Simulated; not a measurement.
**C10H10F2Ti: a spread of methods and bases**

Aim: run C10H10F2Ti under a spread of inputs, and see what each costs and gives.

Program: an electronic-structure code, Gaussian basis. Level of theory: the settings change from run to run. These are calculated values, not measurements.

### Step 1. The geometry

The structure was relaxed beforehand with PBE0-D4 in a triple-zeta def2 set.

SMILES `[F][Ti]12345678([F])([C@H]9[C@@H]1[C@@H]2[C@@H]3[C@H]94)[C@H]1[C@@H]5[C@@H]6[C@@H]7[C@H]18`, 23 atoms, charge 0, spin multiplicity 1.

Atoms are counted from 1 here; the program's logs count them from 0.

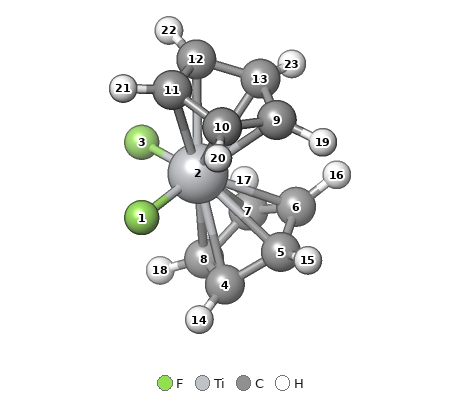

The geometry (fluorine green, titanium light grey, carbon grey, hydrogen white); atoms are numbered from 1 in the order of the file.

### Step 2. SVWN5/pcseg-2

Options: high accuracy.

in.yaml

```yaml
crystal:
  periodic: [false, false, false]
  atoms:
    - {symbol: F, position_ang: [0.673745, -0.526271, -2.109410]}
    - {symbol: Ti, position_ang: [0.281378, -0.446770, -0.334609]}
    - {symbol: F, position_ang: [0.954805, -2.058707, 0.173497]}
    - {symbol: C, position_ang: [-1.878454, -0.651525, -1.395018]}
    - {symbol: C, position_ang: [-1.897075, 0.480558, -0.559836]}
    - {symbol: C, position_ang: [-1.775352, 0.030592, 0.779366]}
    - {symbol: C, position_ang: [-1.644122, -1.364960, 0.755600]}
    - {symbol: C, position_ang: [-1.700659, -1.786645, -0.592279]}
    - {symbol: C, position_ang: [0.663919, 1.745322, 0.528907]}
    - {symbol: C, position_ang: [1.506778, 1.597438, -0.581333]}
    - {symbol: C, position_ang: [2.451537, 0.589816, -0.282510]}
    - {symbol: C, position_ang: [2.197665, 0.128543, 1.016784]}
    - {symbol: C, position_ang: [1.077106, 0.815822, 1.517272]}
    - {symbol: H, position_ang: [-1.885252, -0.637136, -2.473380]}
    - {symbol: H, position_ang: [-2.001830, 1.505177, -0.882817]}
    - {symbol: H, position_ang: [-1.773452, 0.653309, 1.660186]}
    - {symbol: H, position_ang: [-1.465348, -2.002164, 1.608257]}
    - {symbol: H, position_ang: [-1.553822, -2.796302, -0.943105]}
    - {symbol: H, position_ang: [-0.159499, 2.437056, 0.612846]}
    - {symbol: H, position_ang: [1.412293, 2.111994, -1.525368]}
    - {symbol: H, position_ang: [3.187657, 0.194346, -0.964950]}
    - {symbol: H, position_ang: [2.702274, -0.690080, 1.504992]}
    - {symbol: H, position_ang: [0.625716, 0.670598, 2.486908]}
basis:
  gaussian: {orbitals: pcseg-2}
hamiltonian: {xc: {name: SVWN5}}
accuracy: high
```

Run with:

```console
> dft run in.yaml --threads 11 --pin off --events-out ev --progress --plain --max-ram 174080MiB --backend cuda --devices 0, --max-vram 75GiB
```

The program printed:

```text
Functional definition: SVWN5
  name "SVWN5"
  cite "Dirac, Proc. Camb. Phil. Soc. 26, 376 (1930) doi:10.1017/S0305004100016108"
  cite "Slater, Phys. Rev. 81, 385 (1951) doi:10.1103/PhysRev.81.385"
  cite "Vosko, Wilk & Nusair, Can. J. Phys. 58, 1200 (1980) doi:10.1139/p80-159"
  exchange = slater_x
  correlation = vwn5_c
10409 factors; integrals over basis functions are off by at most 1.3e-7 eV
mean field evaluation 1: about -38871.3684 eV, gradient 1.3e2 eV
mean field evaluation 2: about -38330.0155 eV, gradient 5.4e2 eV
mean field evaluation 4: about -38828.6855 eV, gradient 2.4e2 eV
mean field evaluation 8: about -38908.4853 eV, gradient 2.3e-1 eV
mean field evaluation 16: about -38908.4854 eV, gradient 2.8e-8 eV
mean field -38908.48535984 eV, -1429.8604638554 hartree, gradient 2.8e-8 eV, S^2 0.000000; 0 other end points of the search recorded, 0 dependent functions left out
reference -38908.48536614 eV, -1429.8604640871 hartree; 55, 55 occupied and 501, 501 virtual orbitals, 10409 factors
Total energy: -38908.48536614 eV, -1429.8604640871 hartree
```

It took 14 s on 1 × H100 with 11 threads of AMD EPYC 7R13, shared host; peak host memory 2.9 GiB.

### Step 3. B2PLYP/ANO-RCC-VTZP

Edit in.yaml of step 2 so:

```diff
@@ -27,4 +27,4 @@
 basis:
-  gaussian: {orbitals: pcseg-2}
-hamiltonian: {xc: {name: SVWN5}}
-accuracy: high
+  gaussian: {orbitals: ANO-RCC-VTZP}
+hamiltonian: {xc: {name: B2PLYP}}
+output: {forces: true}
```

Launched as before.

The program printed:

```text
Functional definition: B2PLYP
  name "B2PLYP"
  cite "Grimme, J. Chem. Phys. 124, 034108 (2006) doi:10.1063/1.2148954"
  cite "Becke, Phys. Rev. A 38, 3098 (1988) doi:10.1103/PhysRevA.38.3098"
  cite "Lee, Yang & Parr, Phys. Rev. B 37, 785 (1988) doi:10.1103/PhysRevB.37.785"
  parameter a = 0.53
  parameter c = 0.27
  exchange = (1 - a)*b88_x + a*exact_x
  correlation = (1 - c)*lyp_c + c*(mp2_os + mp2_ss)
3334 factors; integrals over basis functions are off by at most 1.2e-3 eV
mean field evaluation 1: about -39162.3821 eV, gradient 9.1e1 eV
mean field evaluation 2: about -39163.6347 eV, gradient 9.1e1 eV
mean field evaluation 4: about -39176.1491 eV, gradient 5.1e1 eV
mean field evaluation 8: about -39181.0835 eV, gradient 1.4e0 eV
mean field evaluation 16: about -39181.1305 eV, gradient 3.9e-3 eV
mean field -39181.13050679 eV, -1439.8799882005 hartree, gradient 8.7e-6 eV, S^2 0.000000; 0 other end points of the search recorded, 0 dependent functions left out
17 core orbitals not correlated: weight in the atoms' cores, before any rotation towards them, 1.000 or more for the frozen orbitals, at most 0.000 for the correlated occupied ones
reference -39181.13077297 eV, -1439.8799979822 hartree; 38, 38 occupied and 504, 504 virtual orbitals, 3334 factors
second order -89.60970603 eV of doubles, -0.00000000 eV of singles
the calculation of the forces begins
Total energy: -39205.32539359 eV, -1440.7691338906 hartree
Relativity: scalar
Atom 0 at     0.673745    -0.526271    -2.109410 Å, force     0.095980    -0.000148    -0.456017 eV/Å
Atom 1 at     0.281378    -0.446770    -0.334609 Å, force    -0.107639     0.173131     0.128901 eV/Å
Atom 2 at     0.954805    -2.058707     0.173497 Å, force     0.161278    -0.412082     0.149035 eV/Å
Atom 3 at    -1.878454    -0.651525    -1.395018 Å, force    -0.113901     0.010879    -0.331500 eV/Å
Atom 4 at    -1.897075     0.480558    -0.559836 Å, force    -0.129903     0.298778    -0.121321 eV/Å
Atom 5 at    -1.775352     0.030592     0.779366 Å, force    -0.084027     0.183910     0.289582 eV/Å
Atom 6 at    -1.644122    -1.364960     0.755600 Å, force    -0.051842    -0.229543     0.256809 eV/Å
Atom 7 at    -1.700659    -1.786645    -0.592279 Å, force    -0.048572    -0.326400    -0.081434 eV/Å
Atom 8 at     0.663919     1.745322     0.528907 Å, force    -0.205493     0.281521     0.051461 eV/Å
Atom 9 at     1.506778     1.597438    -0.581333 Å, force     0.058966     0.222748    -0.264142 eV/Å
Atom 10 at     2.451537     0.589816    -0.282510 Å, force     0.280806    -0.041605    -0.186576 eV/Å
Atom 11 at     2.197665     0.128543     1.016784 Å, force     0.218411    -0.178461     0.207641 eV/Å
Atom 12 at     1.077106     0.815822     1.517272 Å, force    -0.060879    -0.000420     0.345420 eV/Å
Atom 13 at    -1.885252    -0.637136    -2.473380 Å, force     0.002616    -0.002435     0.130244 eV/Å
Atom 14 at    -2.001830     1.505177    -0.882817 Å, force     0.005734    -0.121176     0.037392 eV/Å
Atom 15 at    -1.773452     0.653309     1.660186 Å, force    -0.010921    -0.076076    -0.105128 eV/Å
Atom 16 at    -1.465348    -2.002164     1.608257 Å, force    -0.020856     0.072593    -0.101633 eV/Å
Atom 17 at    -1.553822    -2.796302    -0.943105 Å, force    -0.011125     0.120253     0.041391 eV/Å
Atom 18 at    -0.159499     2.437056     0.612846 Å, force     0.103756    -0.074760    -0.005445 eV/Å
Atom 19 at     1.412293     2.111994    -1.525368 Å, force     0.011664    -0.060563     0.109785 eV/Å
Atom 20 at     3.187657     0.194346    -0.964950 Å, force    -0.089907     0.041035     0.078455 eV/Å
Atom 21 at     2.702274    -0.690080     1.504992 Å, force    -0.060354     0.097153    -0.061877 eV/Å
Atom 22 at     0.625716     0.670598     2.486908 Å, force     0.056208     0.021669    -0.111042 eV/Å
Dipole moment:    -0.326945     0.518996     0.388744 e Å
```

It took 25 s on 1 × H100 with 11 threads of AMD EPYC 7R13, shared host; peak host memory 7.8 GiB.

Largest force 0.467 eV/Å, dipole 3.49 D.

### Step 4. wB97/aug-cc-pVDZ

Edit in.yaml of step 3 so:

```diff
@@ -27,4 +27,4 @@
 basis:
-  gaussian: {orbitals: ANO-RCC-VTZP}
-hamiltonian: {xc: {name: B2PLYP}}
+  gaussian: {orbitals: aug-cc-pVDZ}
+hamiltonian: {xc: {name: wB97}}
 output: {forces: true}
```

The command is unchanged.

The program printed:

```text
Functional definition: wB97
  name "wB97"
  cite "Chai & Head-Gordon, J. Chem. Phys. 128, 084106 (2008) doi:10.1063/1.2834918"
  cite "Becke, J. Chem. Phys. 107, 8554 (1997) doi:10.1063/1.475007"
  parameter omega = 0.4/bohr
  parameter cx1 = 1.13116
  parameter cx2 = -2.74915
  parameter cx3 = 12.0900
  parameter cx4 = -5.71642
  parameter css1 = -2.55352
  parameter css2 = 11.8926
  parameter css3 = -26.9452
  parameter css4 = 17.0927
  parameter cos1 = 3.99051
  parameter cos2 = -17.0066
  parameter cos3 = 1.07292
  parameter cos4 = 8.88211
  # The coefficients of nought are those of the uniform gas.
  exchange = spin_sum(e_x_unif_sr(omega)*poly(b97_u_x, 1, cx1, cx2, cx3, cx4)) + exact_x_lr(omega)
  correlation = spin_sum(e_c_pw_same_spin*poly(b97_u_same, 1, css1, css2, css3, css4))
      + integral(e_c_pw_opposite_spin*poly(b97_u_opposite, 1, cos1, cos2, cos3, cos4))
3820 factors; their error is unknown
2049 factors; integrals over basis functions are off by at most 1.1e-5 eV
mean field evaluation 1: about -39070.7563 eV, gradient 8.3e1 eV
mean field evaluation 2: about -39025.9835 eV, gradient 2.2e2 eV
mean field evaluation 4: about -39086.1818 eV, gradient 1.4e1 eV
mean field evaluation 8: about -39086.5527 eV, gradient 2.7e-1 eV
mean field evaluation 16: about -39086.4379 eV, gradient 3.5e-3 eV
mean field -39086.43787160 eV, -1436.4000980422 hartree, gradient 3.6e-5 eV, S^2 0.000000; 0 other end points of the search recorded, 0 dependent functions left out
the calculation of the forces begins
reference -39086.43783515 eV, -1436.4000967027 hartree; 55, 55 occupied and 370, 370 virtual orbitals, 3820 factors
Total energy: -39086.43783515 eV, -1436.4000967027 hartree
Atom 0 at     0.673745    -0.526271    -2.109410 Å, force     0.081809    -0.033765    -0.337352 eV/Å
Atom 1 at     0.281378    -0.446770    -0.334609 Å, force    -0.359997     0.575179     0.429737 eV/Å
Atom 2 at     0.954805    -2.058707     0.173497 Å, force     0.133922    -0.313193     0.079315 eV/Å
Atom 3 at    -1.878454    -0.651525    -1.395018 Å, force    -0.011268    -0.001382    -0.122781 eV/Å
Atom 4 at    -1.897075     0.480558    -0.559836 Å, force     0.073770     0.098043    -0.040211 eV/Å
Atom 5 at    -1.775352     0.030592     0.779366 Å, force     0.022596     0.033638     0.070801 eV/Å
Atom 6 at    -1.644122    -1.364960     0.755600 Å, force     0.052710    -0.050886     0.101860 eV/Å
Atom 7 at    -1.700659    -1.786645    -0.592279 Å, force     0.074063    -0.102999    -0.051212 eV/Å
Atom 8 at     0.663919     1.745322     0.528907 Å, force    -0.069415     0.039831    -0.017687 eV/Å
Atom 9 at     1.506778     1.597438    -0.581333 Å, force    -0.043738     0.043634    -0.111178 eV/Å
Atom 10 at     2.451537     0.589816    -0.282510 Å, force     0.046877    -0.090276    -0.090762 eV/Å
Atom 11 at     2.197665     0.128543     1.016784 Å, force     0.065372    -0.085276     0.058664 eV/Å
Atom 12 at     1.077106     0.815822     1.517272 Å, force    -0.087406    -0.076512     0.059072 eV/Å
Atom 13 at    -1.885252    -0.637136    -2.473380 Å, force     0.001394     0.002525    -0.346490 eV/Å
Atom 14 at    -2.001830     1.505177    -0.882817 Å, force    -0.026851     0.333957    -0.104532 eV/Å
Atom 15 at    -1.773452     0.653309     1.660186 Å, force     0.016403     0.209009     0.292636 eV/Å
Atom 16 at    -1.465348    -2.002164     1.608257 Å, force     0.055024    -0.204775     0.271860 eV/Å
Atom 17 at    -1.553822    -2.796302    -0.943105 Å, force     0.047319    -0.319724    -0.111139 eV/Å
Atom 18 at    -0.159499     2.437056     0.612846 Å, force    -0.286048     0.220803     0.022881 eV/Å
Atom 19 at     1.412293     2.111994    -1.525368 Å, force    -0.029305     0.166597    -0.301587 eV/Å
Atom 20 at     3.187657     0.194346    -0.964950 Å, force     0.233880    -0.127440    -0.216349 eV/Å
Atom 21 at     2.702274    -0.690080     1.504992 Å, force     0.162638    -0.265906     0.152038 eV/Å
Atom 22 at     0.625716     0.670598     2.486908 Å, force    -0.153748    -0.051083     0.312417 eV/Å
Dipole moment:    -0.305762     0.485602     0.363738 e Å
```

Run time: 6 s. Hardware: 1 × H100 with 11 threads of AMD EPYC 7R13, shared host.

Largest force 0.803 eV/Å, dipole 3.26 D.

### Step 5. wB97X-V/pcseg-2

Options: coordinates scaled by 1.05, finite nuclei.

in.yaml

```yaml
crystal:
  periodic: [false, false, false]
  atoms:
    - {symbol: F, position_ang: [0.707432, -0.552584, -2.214880]}
    - {symbol: Ti, position_ang: [0.295446, -0.469109, -0.351340]}
    - {symbol: F, position_ang: [1.002545, -2.161643, 0.182172]}
    - {symbol: C, position_ang: [-1.972377, -0.684101, -1.464769]}
    - {symbol: C, position_ang: [-1.991928, 0.504586, -0.587828]}
    - {symbol: C, position_ang: [-1.864119, 0.032122, 0.818334]}
    - {symbol: C, position_ang: [-1.726328, -1.433208, 0.793380]}
    - {symbol: C, position_ang: [-1.785692, -1.875978, -0.621893]}
    - {symbol: C, position_ang: [0.697115, 1.832588, 0.555353]}
    - {symbol: C, position_ang: [1.582117, 1.677310, -0.610400]}
    - {symbol: C, position_ang: [2.574114, 0.619307, -0.296635]}
    - {symbol: C, position_ang: [2.307548, 0.134970, 1.067624]}
    - {symbol: C, position_ang: [1.130962, 0.856613, 1.593136]}
    - {symbol: H, position_ang: [-1.979515, -0.668993, -2.597049]}
    - {symbol: H, position_ang: [-2.101922, 1.580436, -0.926958]}
    - {symbol: H, position_ang: [-1.862124, 0.685974, 1.743195]}
    - {symbol: H, position_ang: [-1.538616, -2.102272, 1.688670]}
    - {symbol: H, position_ang: [-1.631513, -2.936117, -0.990260]}
    - {symbol: H, position_ang: [-0.167474, 2.558909, 0.643488]}
    - {symbol: H, position_ang: [1.482908, 2.217594, -1.601637]}
    - {symbol: H, position_ang: [3.347040, 0.204064, -1.013197]}
    - {symbol: H, position_ang: [2.837388, -0.724584, 1.580241]}
    - {symbol: H, position_ang: [0.657002, 0.704128, 2.611254]}
basis:
  gaussian: {orbitals: pcseg-2, nuclear_model: gaussian}
hamiltonian: {xc: {name: wB97X-V}}
```

Launched as before.

The program printed:

```text
Functional definition: wB97X-V
  name "wB97X-V"
  cite "Mardirossian & Head-Gordon, Phys. Chem. Chem. Phys. 16, 9904 (2014) doi:10.1039/C3CP54374A"
  cite "Becke, J. Chem. Phys. 107, 8554 (1997) doi:10.1063/1.475007"
  cite "Vydrov & Van Voorhis, J. Chem. Phys. 133, 244103 (2010) doi:10.1063/1.3521275"
  parameter omega = 0.3/bohr
  parameter cx = 0.167
  parameter cx1 = 0.603
  parameter cx2 = 1.194
  parameter css0 = 0.556
  parameter css1 = -0.257
  parameter cos0 = 1.219
  parameter cos1 = -1.850
  parameter b = 6.0
  parameter c = 0.01
  exchange = spin_sum(e_x_unif_sr(omega)*poly(b97_u_x, 1 - cx, cx1, cx2)) + cx*exact_x_sr(omega) + exact_x_lr(omega)
  correlation = spin_sum(e_c_pw_same_spin*poly(b97_u_same, css0, css1))
      + integral(e_c_pw_opposite_spin*poly(b97_u_opposite, cos0, cos1)) + vv10(b, c)
2916 factors; their error is unknown
715 factors; integrals over basis functions are off by at most 4.0e-6 eV
mean field evaluation 1: about -39066.7234 eV, gradient 8.4e1 eV
mean field evaluation 2: about -38889.3687 eV, gradient 3.9e2 eV
mean field evaluation 4: about -39082.1667 eV, gradient 2.0e1 eV
mean field evaluation 8: about -39082.9333 eV, gradient 2.7e-1 eV
mean field evaluation 16: about -39082.9383 eV, gradient 2.0e-3 eV
mean field -39082.93833602 eV, -1436.2714924816 hartree, gradient 4.7e-5 eV, S^2 0.000000; 0 other end points of the search recorded, 0 dependent functions left out
reference -39082.93833274 eV, -1436.2714923611 hartree; 55, 55 occupied and 501, 501 virtual orbitals, 2916 factors
Total energy: -39082.93833274 eV, -1436.2714923611 hartree
```

It took 6.5 s on 1 × H100 with 11 threads of AMD EPYC 7R13, shared host.

### Step 6. SVWN5/pcseg-2

This run has charge -1, multiplicity 2, coordinates scaled by 1.25.

in.yaml

```yaml
crystal:
  periodic: [false, false, false]
  atoms:
    - {symbol: F, position_ang: [0.842181, -0.657838, -2.636762]}
    - {symbol: Ti, position_ang: [0.351722, -0.558463, -0.418262]}
    - {symbol: F, position_ang: [1.193507, -2.573384, 0.216871]}
    - {symbol: C, position_ang: [-2.348068, -0.814406, -1.743772]}
    - {symbol: C, position_ang: [-2.371343, 0.600697, -0.699796]}
    - {symbol: C, position_ang: [-2.219189, 0.038240, 0.974207]}
    - {symbol: C, position_ang: [-2.055152, -1.706199, 0.944500]}
    - {symbol: C, position_ang: [-2.125824, -2.233307, -0.740348]}
    - {symbol: C, position_ang: [0.829899, 2.181652, 0.661134]}
    - {symbol: C, position_ang: [1.883473, 1.996798, -0.726666]}
    - {symbol: C, position_ang: [3.064421, 0.737270, -0.353137]}
    - {symbol: C, position_ang: [2.747081, 0.160679, 1.270980]}
    - {symbol: C, position_ang: [1.346383, 1.019777, 1.896590]}
    - {symbol: H, position_ang: [-2.356565, -0.796421, -3.091725]}
    - {symbol: H, position_ang: [-2.502288, 1.881471, -1.103522]}
    - {symbol: H, position_ang: [-2.216815, 0.816636, 2.075232]}
    - {symbol: H, position_ang: [-1.831685, -2.502705, 2.010321]}
    - {symbol: H, position_ang: [-1.942277, -3.495378, -1.178881]}
    - {symbol: H, position_ang: [-0.199373, 3.046320, 0.766057]}
    - {symbol: H, position_ang: [1.765367, 2.639993, -1.906710]}
    - {symbol: H, position_ang: [3.984571, 0.242933, -1.206187]}
    - {symbol: H, position_ang: [3.377843, -0.862600, 1.881240]}
    - {symbol: H, position_ang: [0.782145, 0.838247, 3.108635]}
basis:
  gaussian: {orbitals: pcseg-2}
total_charge: -1
magnetization: {spin_polarized: true, initial_magnetization: 1}
hamiltonian: {xc: {name: SVWN5}}
output: {forces: true}
```

Launched as before.

The program printed:

```text
Functional definition: SVWN5
  name "SVWN5"
  cite "Dirac, Proc. Camb. Phil. Soc. 26, 376 (1930) doi:10.1017/S0305004100016108"
  cite "Slater, Phys. Rev. 81, 385 (1951) doi:10.1103/PhysRev.81.385"
  cite "Vosko, Wilk & Nusair, Can. J. Phys. 58, 1200 (1980) doi:10.1139/p80-159"
  exchange = slater_x
  correlation = vwn5_c
2867 factors; their error is unknown
mean field evaluation 1: about -38859.1826 eV, gradient 6.3e1 eV
mean field evaluation 2: about -38117.7126 eV, gradient 4.0e2 eV
mean field evaluation 4: about -38821.3433 eV, gradient 1.3e2 eV
mean field evaluation 8: about -38881.8229 eV, gradient 3.2e-2 eV
mean field evaluation 16: about -38881.6840 eV, gradient 1.7e-5 eV
mean field evaluation 32: about -38876.4224 eV, gradient 2.6e1 eV
mean field evaluation 64: about -38881.4620 eV, gradient 5.6e0 eV
mean field evaluation 96: about -38881.3882 eV, gradient 3.8e-1 eV
mean field -38881.68399628 eV, -1428.8755319112 hartree, gradient 2.1e-6 eV, S^2 0.770930; 10 other end points of the search recorded, 0 dependent functions left out
the calculation of the forces begins
reference -38881.68407057 eV, -1428.8755346413 hartree; 56, 55 occupied and 500, 501 virtual orbitals, 2867 factors
Total energy: -38881.68407057 eV, -1428.8755346413 hartree
Atom 0 at     0.842181    -0.657838    -2.636762 Å, force    -0.630361     0.108627     2.803252 eV/Å
Atom 1 at     0.351722    -0.558463    -0.418262 Å, force     0.768801    -1.221319    -0.912455 eV/Å
Atom 2 at     1.193507    -2.573384     0.216871 Å, force    -1.047037     2.551911    -0.811180 eV/Å
Atom 3 at    -2.348068    -0.814406    -1.743772 Å, force     1.032060     0.051085     3.372191 eV/Å
Atom 4 at    -2.371343     0.600697    -0.699796 Å, force     0.704002    -3.202635     0.755486 eV/Å
Atom 5 at    -2.219189     0.038240     0.974207 Å, force     0.584191    -2.051962    -2.696682 eV/Å
Atom 6 at    -2.055152    -1.706199     0.944500 Å, force     0.266421     2.156375    -2.621698 eV/Å
Atom 7 at    -2.125824    -2.233307    -0.740348 Å, force     0.457746     3.342058     0.924594 eV/Å
Atom 8 at     0.829899     2.181652     0.661134 Å, force     2.273937    -2.495262    -0.656648 eV/Å
Atom 9 at     1.883473     1.996798    -0.726666 Å, force    -0.328973    -2.109780     2.657736 eV/Å
Atom 10 at     3.064421     0.737270    -0.353137 Å, force    -2.885142     0.527550     1.902288 eV/Å
Atom 11 at     2.747081     0.160679     1.270980 Å, force    -2.246579     1.914301    -1.929477 eV/Å
Atom 12 at     1.346383     1.019777     1.896590 Å, force     1.316606     0.013125    -3.098526 eV/Å
Atom 13 at    -2.356565    -0.796421    -3.091725 Å, force     0.185753    -0.043268     4.486853 eV/Å
Atom 14 at    -2.502288     1.881471    -1.103522 Å, force     0.466899    -4.231431     1.338981 eV/Å
Atom 15 at    -2.216815     0.816636     2.075232 Å, force     0.079367    -2.548710    -3.638244 eV/Å
Atom 16 at    -1.831685    -2.502705     2.010321 Å, force    -0.657697     2.657253    -3.560034 eV/Å
Atom 17 at    -1.942277    -3.495378    -1.178881 Å, force    -0.508809     4.229997     1.465676 eV/Å
Atom 18 at    -0.199373     3.046320     0.766057 Å, force     3.335144    -2.912365    -0.369993 eV/Å
Atom 19 at     1.765367     2.639993    -1.906710 Å, force     0.341354    -2.207658     3.895685 eV/Å
Atom 20 at     3.984571     0.242933    -1.206187 Å, force    -3.144145     1.585383     2.810920 eV/Å
Atom 21 at     3.377843    -0.862600     1.881240 Å, force    -2.202751     3.305248    -2.095472 eV/Å
Atom 22 at     0.782145     0.838247     3.108635 Å, force     1.839212     0.581480    -4.023255 eV/Å
Dipole moment:    -0.423603     0.673134     0.503863 e Å
```

Wall time 19 s (1 × H100 with 11 threads of AMD EPYC 7R13, shared host).

Largest force 4.506 eV/Å, ⟨S²⟩ 0.771.

(Part 1 of 2 ends here.)
